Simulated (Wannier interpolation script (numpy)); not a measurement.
# Spin Hall conductivity of ZnPt by two programs

ZnPt (space group P4/mmm, No. 123), a = 2.864 Å and c = 3.510 Å. The same cell went through two programs with PBE and spin–orbit coupling: the unnamed code with PAW potentials and a cutoff of 420 eV, Quantum ESPRESSO with norm-conserving potentials and 966 eV. Both sets of Wannier functions (5 × 5 × 4 k-points) were summed by one script, so the plot compares the states and their Wannier functions, not the sum. The component σ^z_xy gives the flow along x of spin along z when the field points along y; the unit is (ħ/e) S/cm, and numbers given in ħ/2e are twice as large. Here x lies along a and z along c.

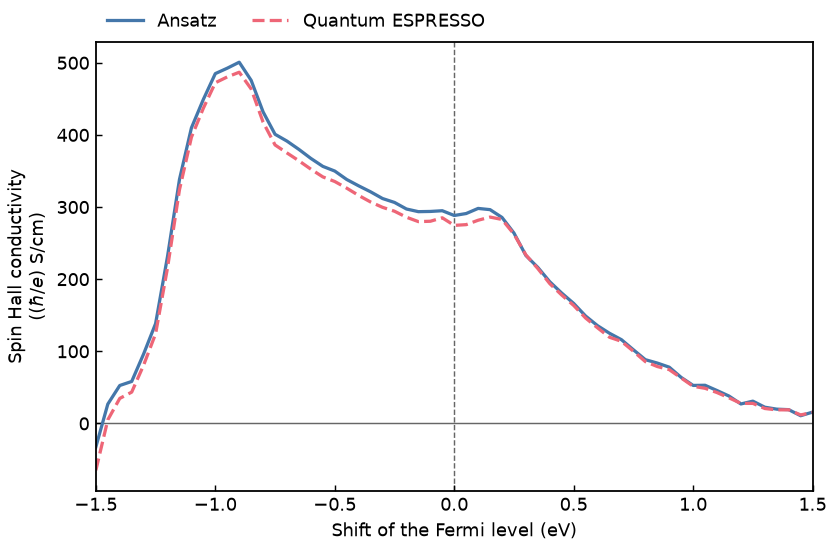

At the Fermi level the spin Hall conductivity σ^z_xy is 288 with the unnamed code and 275 (ħ/e) S/cm with Quantum ESPRESSO. Over the range shown the curves lie at most 32 (ħ/e) S/cm apart, at −1.50 eV, or 6 % of the largest value. Impurity scattering (skew scattering, side jump) isn't included.

Values given without a source come from calculations.

Wall times in the study that this comes from, which may hold more runs than are used here (PBE, spin-orbit, ZnPt, 2 atoms), on shared hosts:

| program | run | k-mesh | cutoff | hardware | wall time |
| --- | --- | --- | --- | --- | --- |
| Wannier interpolation script | sums over meshes up to 65×65×52 | 5×5×4 | 420 eV | 2 threads of Intel Xeon at 2.70GHz | 2.1 min |
| Quantum ESPRESSO's pw.x | SCF | 7×7×6 | 966 eV | 2 MPI ranks of Intel Xeon at 2.70GHz | 82 s |
| Quantum ESPRESSO's pw.x | states at fixed density | 5×5×4 | 966 eV | 2 MPI ranks of Intel Xeon at 2.70GHz | 3.5 min |
| Wannier interpolation script | sums over meshes up to 65×65×52 | 5×5×4 | 966 eV | 2 threads of Intel Xeon at 2.70GHz | 1.9 min |

Each time is that of one step. Some steps read the files of earlier runs, which need not all be listed here.
